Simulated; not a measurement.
# LiF (Fm-3m): C_F, q = −1, part 2 of 2

Wanted: the geometry of C_F at charge −1 in LiF (Fm-3m), and the states that it brings. We take a cell of 54 host atoms with 1 F taken out and 1 C put in.

Plane-wave PAW DFT, PBEsol; relaxation and single points of a defect supercell at fixed charge in a uniform background.

So far: Set-up; Relaxing the atoms, PBEsol.

**3. Single point**

Level of this step: plane-wave PAW DFT, PBEsol; single point of a charged defect supercell on the structure relaxed with PBEsol; PAW set soft_1.

Defect states can disperse in a cell of this size, so the energy is taken again at a 2×2×2 shifted mesh, on the relaxed structure. This run also reports how far each state near the gap is spread, and the spin density at the nuclei.

The sampling is now a 2×2×2 shifted mesh.

The input, qm1_M2.point/input.yaml:

```yaml
crystal:
  checkpoint: "../qm1_M2.relax.run"
  host: checkpoint
total_charge: -1
basis:
  ecutwfc: 420
  xc_grid: 2
hamiltonian:
  xc: pbesol
  pseudopotentials: { kind: paw, paw: { folder: soft_1 }, xc_functional: pbe }
kpoints:
  mp_grid: { grid: [2, 2, 2], shift: [0.5, 0.5, 0.5] }
magnetization:
  spin_polarized: true
  initial_magnetization: 2
  spin_locking: { lock_magnetization: hard }
scf:
  occupations: { method: fermi_dirac, width: 0.01 }
  max_iter: 100
output:
  forces: true
  eigenvalues: true
  charged_corrections:
    epsilon: 2.09
    static_epsilon: 9.46
    defect_position: [0.5, 0.5, 0.5]
  eigenstates: { localisation: true }
  populations: true
  efg: {}
  band_densities: [{ bands: [v1, v1] }, { bands: [c1, c1] }]
  write_density: true
  write_potential: true
  volumetric_format: npy
checkpoint:
  read: "../qm1_M2.relax.run"
  write: "../qm1_M2.point.run"
  compress: false
  write_wavefunctions: false
  write_every: 100000
```

The run is started by

```bash
dft run input.yaml --threads 4 --pin off --max-ram 7536MiB --backend cpu --events-out ev --progress --plain --runs-dir out
```

Numbers of over 12 decimals in the logs are rounded to 6 here.

What it wrote:

```text
[...]
crystal.checkpoint: the structure is that of <dir>, a `relax` run, at its step 7: its result, under pbesol at a charge of -1 e; 54 atoms read, 0 with a starting moment; crystal.structure_sha256 for this input is
[...]
Crystal: 54 atoms, lattice volume = 434.138 Å³
Basis set: ecut = 420 eV, 8441 PW (Γ), exchange–correlation on 120×120×120 points (8 copies of the dense FFT grid, shifted against one another)
Bands: 189, of which v1, the nominal top of the filled ones, is band 134 counted from 1 (133 counted from 0)
Symmetry: 1 space group operations
[...]
k-points: 4 of 8 (time reversal used)
[...]
Stability of the state it starts from, as read at its close in the collinear treatment: not read negative (Ritz values of 1 − χ₀K, real part plus size of imaginary part, from 0.53 to 1.1, by its mixing steps under no symmetry); [...]
Starting moments: Σ|m| = 2 μB on 54 of 54 sites; this step starts from the density that it was given
[...]
iter 1 solved again at ethr=8.13e-7 eV; its pass at ethr=3.10e-3 eV (dr2=2.18e-3 eV) is discarded
[...]
SCF iter   8: F=-26607.968053 eV  HF=-26607.968053 eV  |F-HF|=4.62e-10  |Δ(HF+E_count)|=   8.44e-9  Δρ=1.01e-6 (↑2.57e-7 ↓1.01e-6)  dr2=3.50e-9  dr2_m=1.18e-9  M=2.000 μB ∫|m|=2.058 μB  ethr=6.56e-12  ⟨swp⟩=6.4  Hψ=6055  notcnv=0
SCF 1 converged in 8 iterations: F = -26607.968053 eV  dr2 = 3.50e-9
[...]
SCF converged after 8 iterations
[...]
Magnetization: 2.0000 μB (135.0000 up, 133.0000 down)
Absolute magnetization: 2.0573 μB (∫|ρ↑−ρ↓|, with the PAW one-centre terms)
[...]
Per-site moments (μB) at R_I (Å): [(2.0349023714736593e-5, 0.821093), (0.000218269, 0.823472), (0.000348113, 0.804528), [... 51 left out ...]
Free energy (F): -26607.968053 eV
[...]
Internal energy: -26607.968053 eV  (E = F + TS)
E sigma→0 (E₀):  -26607.968053 eV
Fermi energy:    7.351367 (↑ 8.329732, ↓ 7.351367) eV
[...]
--- Forces (eV/Å), atoms counted from 1 ---
  atom   1  Li     0.00154291     0.00275434     0.00776820
  atom   2  F      0.00276840     0.00140115     0.00074767
  [... 13 atoms left out ...]
  atom  16  F     -0.00845939    -0.00197706    -0.00336801
  [... 11 atoms left out ...]
  atom  28  C     -0.01467443    -0.01537333    -0.01743055
  atom  29  Li     0.00425720     0.00137304     0.01420594
  [... 2 atoms left out ...]
  atom  32  F     -0.00066006     0.00050142    -0.00361464
  atom  33  Li     0.01316263     0.00617367     0.00387238
  [... 1 atom left out ...]
  atom  35  Li    -0.00012438    -0.00065706     0.00086266
  [... 8 atoms left out ...]
  atom  44  F      0.00556685     0.00006734    -0.01138952
  atom  45  Li     0.00949770     0.01025605     0.00755515
  [... 1 atom left out ...]
  atom  47  Li    -0.00156165    -0.00046571    -0.00534439
  [... 3 atoms left out ...]
  atom  51  Li    -0.00471121    -0.00985928     0.00228432
  [... 3 atoms left out ...]
  max |Σ_I F_I| component: 5.81e-7 eV/Å
--- PAW observables at the nuclei: V_zz in 10²¹ V/m², potentials from the cell's mean, atoms counted from 1 ---
  [... 30 lines on atoms farther from the defect left out ...]
  atom  16  F  V_zz =    -0.863316   η = 0.2721   by run symmetry: allowed
            electrostatic potential = -734.807198 V   contact ρ = 3115.075070 e/Å³   contact ρ_s (e/Å³): all electrons +0.253457, valence +0.291812
  [... 22 lines on atoms farther from the defect left out ...]
  atom  28  C  V_zz =    -7.325557   η = 0.0009   by run symmetry: allowed
[...]
atom  29  Li V_zz =    -0.262449   η = 0.0392   by run symmetry: allowed
[...]
atom  32  F  V_zz =    -0.860439   η = 0.2822   by run symmetry: allowed
[...]
atom  33  Li V_zz =    -0.265614   η = 0.0346   by run symmetry: allowed
[...]
atom  35  Li V_zz =    -0.263494   η = 0.0373   by run symmetry: allowed
[...]
atom  44  F  V_zz =    -0.872728   η = 0.2798   by run symmetry: allowed
[...]
atom  45  Li V_zz =    -0.264964   η = 0.0335   by run symmetry: allowed
[...]
atom  47  Li V_zz =    -0.266534   η = 0.0357   by run symmetry: allowed
[...]
atom  51  Li V_zz =    -0.261532   η = 0.0372   by run symmetry: allowed
[...]
--- Charged-cell corrections in eV (Makov–Payne, q = -1.000 e, ε = 2.090 of the electrons, 9.460 with the ions) ---
[...]
E_corr1          = +1.314032  (monopole, q²α_M/2εL)
  F Makov-Payne    = n/a  (the rows are of the electrons' constant alone; dft place-levels tells what screens the charge)
[...]
--- Band table (eV; the first three rows and the last of 8) ---
[...]
[... further k-points left out ...]
--- Löwdin populations: 54 sites ---
  site symbol       q [e]    m [muB]
     0     Li      2.2241     0.0002
     1      F      7.7224     0.0004
  [... 13 atoms left out ...]
    15      F      7.7188     0.0121
  [... 11 atoms left out ...]
    27      C      5.3436     1.7946
    28     Li      2.2507     0.0110
  [... 2 atoms left out ...]
    31      F      7.7187     0.0121
    32     Li      2.2512     0.0105
  [... 1 atom left out ...]
    34     Li      2.2508     0.0109
  [... 8 atoms left out ...]
    43      F      7.7188     0.0121
    44     Li      2.2510     0.0107
  [... 1 atom left out ...]
    46     Li      2.2511     0.0106
  [... 3 atoms left out ...]
    50     Li      2.2506     0.0110
  [... 3 atoms left out ...]
  spilling = 0.006345 (of n_electrons = 268.000000)
--- Band densities, each state counted as filled ---
  window                                       electrons  max residual (eV)  cut levels
  bands: [v1, v1]                    1.000000 + 1.000000             4.5e-4           0
  bands: [c1, c1]                    1.000000 + 1.000000             2.0e-4           0
```

Run time: 26 s. Hardware: 4 threads of Intel Xeon 6975P-C (Granite Rapids), shared host; peak memory 2 GiB.

In the SCF lines HF is the Harris–Foulkes energy and dr2 the Hartree energy of the density residual, in eV; the loop may stop once dr2 is under the threshold and the program's other checks hold. Hψ counts applications of the Hamiltonian.

Under PBEsol at a 2×2×2 shifted mesh the largest force component on this structure is 0.02 eV/Å.

From eigenstates.tsv, first k-point; energies on the run's zero. The participation number counts the atoms that a state is spread over, of 54; bands count from 0.

```tsv
spin	band	energy (eV)	occupation	participation	largest share on	share
down	127	0.853	1.00	17.1	F34	0.10
down	128	0.854	1.00	17.1	F46	0.12
down	129	0.875	1.00	13.3	C28	0.19
down	130	0.881	1.00	26.6	F12	0.06
down	131	0.882	1.00	25.9	F32	0.07
down	132	7.032	1.00	2.8	C28	0.58
down	133	7.785	0.00	2.8	C28	0.58
down	134	7.789	0.00	2.8	C28	0.58
down	135	10.314	0.00	49.6	Li1	0.03
down	136	11.346	0.00	50.5	Li1	0.03
down	137	11.639	0.00	48.1	F2	0.03
up	129	0.841	1.00	16.3	F32	0.09
up	130	0.871	1.00	24.7	F34	0.07
up	131	0.871	1.00	25.4	F10	0.06
up	132	5.564	1.00	2.4	C28	0.64
up	133	5.566	1.00	2.4	C28	0.64
up	134	6.340	1.00	2.6	C28	0.61
up	135	10.301	0.00	50.0	Li1	0.03
up	136	11.331	0.00	51.2	Li1	0.03
up	137	11.610	0.00	48.6	F2	0.03
up	138	11.759	0.00	43.8	F14	0.05
up	139	11.760	0.00	43.7	F18	0.05
```

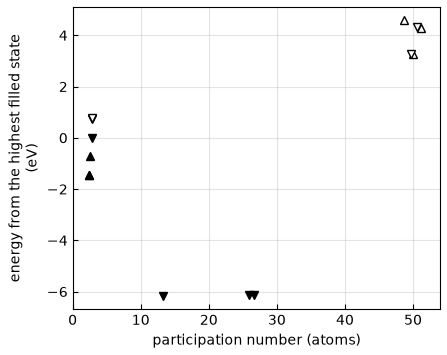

States next to the filling edge at the first k-point: energy against spread. Filled marks are occupied, open marks empty; triangles up and down are the spins.

Under PBEsol at the first k-point of a 2×2×2 shifted mesh, the highest filled state is spin down, spread over 3 of 54 atoms, and the lowest empty one, 0.75 eV above it, is spin down, spread over 3 of 54 atoms.

Löwdin populations of the atoms near the centre, and their excess over far atoms of the same element, which can also hold differences between inequivalent host sites (the log counts sites from 0):

```tsv
atom	distance from the centre (Å)	electrons	excess
C28	0.01	5.344	-
Li33	2.00	2.251	0.027
Li45	2.01	2.251	0.027
Li29	2.01	2.251	0.027
Li51	2.01	2.251	0.027
Li35	2.01	2.251	0.027
Li47	2.02	2.251	0.027
F32	2.89	7.719	-0.003
```

The largest moments in the atoms' spheres: C28 0.96, Li51 0.02, Li35 0.02, Li29 0.02, Li47 0.02, Li45 0.02 μB.

Contact couplings A = (2/3) μ0 ge μB gN μN ρs / (2S h), for each element's most abundant magnetic isotope:

```tsv
atom	isotope	distance from the centre (Å)	contact spin density (e/Å³)	A (MHz)
F40	19F	2.89	0.255	79.4
F24	19F	2.89	0.255	79.4
F32	19F	2.89	0.254	79.1
F44	19F	2.89	0.254	79.0
F16	19F	2.89	0.253	79.0
F12	19F	2.89	0.253	78.9
Li51	7Li	2.01	0.151	19.4
Li29	7Li	2.01	0.149	19.2
Li35	7Li	2.01	0.149	19.1
Li45	7Li	2.01	0.147	18.9
```

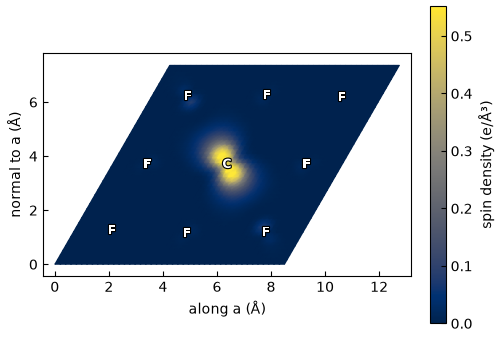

Spin density in the ac plane at fractional y = 0.500, through the centre, with atoms of F and C within 0.45 Å of it.

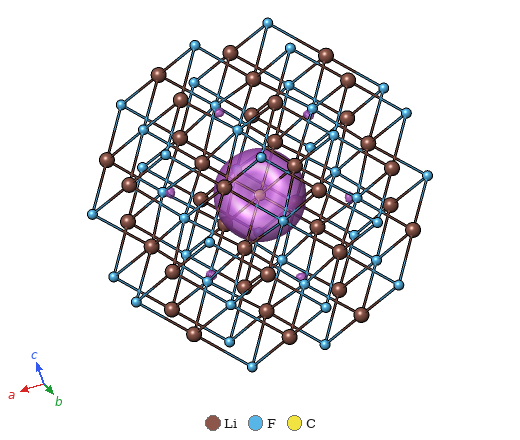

Surface of spin density = 0.068 e/Å³, which holds about 70 % of the integral of its size. Atoms within 5.5 Å of the centre are drawn.

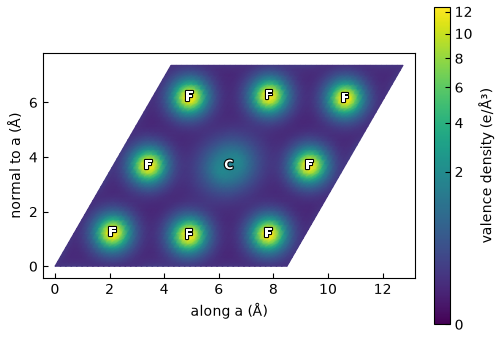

Valence density in the ac plane at fractional y = 0.500, through the centre, with atoms of F and C within 0.45 Å of it. It is the smooth field of the valence electrons, not physical close to the nuclei. The colour scale is stretched toward low values.

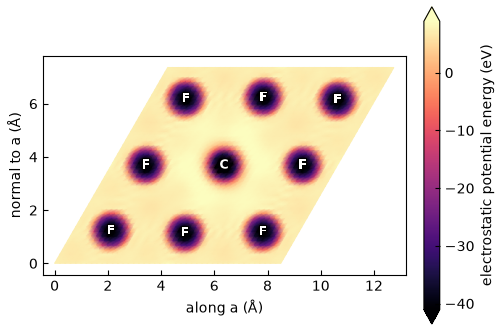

Electrostatic potential energy in the ac plane at fractional y = 0.500, through the centre, with atoms of F and C within 0.45 Å of it. With pseudopotentials it is smooth inside the atoms' cores, unlike the true potential.

From the caveats of place-levels on the PBEsol run of this state at a 2×2×2 shifted mesh, each cut to its opening words:

- charge −1 (2 μB): its alignment with the host at atomic sites is doubtful: the cell is too small to show whether the defect's potential has decayed: take a larger one

**4. What came out**

| Property | Result |
| --- | --- |
| charge | −1 |
| total moment | 2.00 μB, locked in the input |
| energy gained in the first finished relaxation of this state as set up | 1.12 eV, from the randomly displaced start |
| largest displacement from the ideal sites | 0.11 Å |
| neighbours of C28 | Li 2.01, Li 2.01, Li 2.01, Li 2.01, Li 2.01, Li 2.01 Å |
| correction by place-levels, image charge and alignment (PBEsol) | 0.29 eV |
| move of C28 off its site | 0.00 Å |
| highest filled state at the first k-point | spin down, spread over 3 of 54 atoms |
| lowest empty state at the first k-point | 0.75 eV above it, spin down, spread over 3 of 54 atoms |
| largest moment in an atom's sphere | 0.96 μB on C28 |
| largest contact hyperfine coupling | 79 MHz (19F, F40) |

In words: At charge −1 the cell relaxes by 1.12 eV from its start (a figure that depends in part on that start) in its first finished relaxation; after the last one (PBEsol) atoms stand up to 0.11 Å from the ideal sites; at the first k-point the highest filled state is spread over 3 of 54 atoms and the lowest empty one lies 0.75 eV above it. place-levels (PBEsol) holds charge −1 at 2 μB (lowest) and 0 μB (0.93 eV over the lowest), and puts (0/−1) at 6.10 eV and (−1/−2) at 7.68 eV above the valence top, with a gap of 9.06 eV. The energy fell by 1.125 eV from the randomly displaced start; against the sites as typed, F30 ends farthest off, by 0.11 Å, once the mean shift is taken out. Against a neutral run at the same places, place-levels reads the difference in charge as narrow (0.65 Å where it is widest against the cell, wide from 1.20 Å); the carrier so read can be that of either run. Keep in mind: the images are only 8.5 Å apart; PBEsol makes the gap too small and tends to spread out bound carriers.

[Logs are printed without paths, hosts, clocks, repeated set-up lines and the standing remarks that a program may print on its own settings, such as how far it seeks lower states.]

[Hosts, paths, dates, database ids (printed as entryN), source tags and the programs' standing remarks are cut or masked in the printed files.]

[A defect's name tells the site on which it was built; relaxed atoms can leave that site.]

[For some hosts the program warned that the k-mesh of the response run may be too coarse for force constants and the static dielectric constant; such warnings are not shown here.]
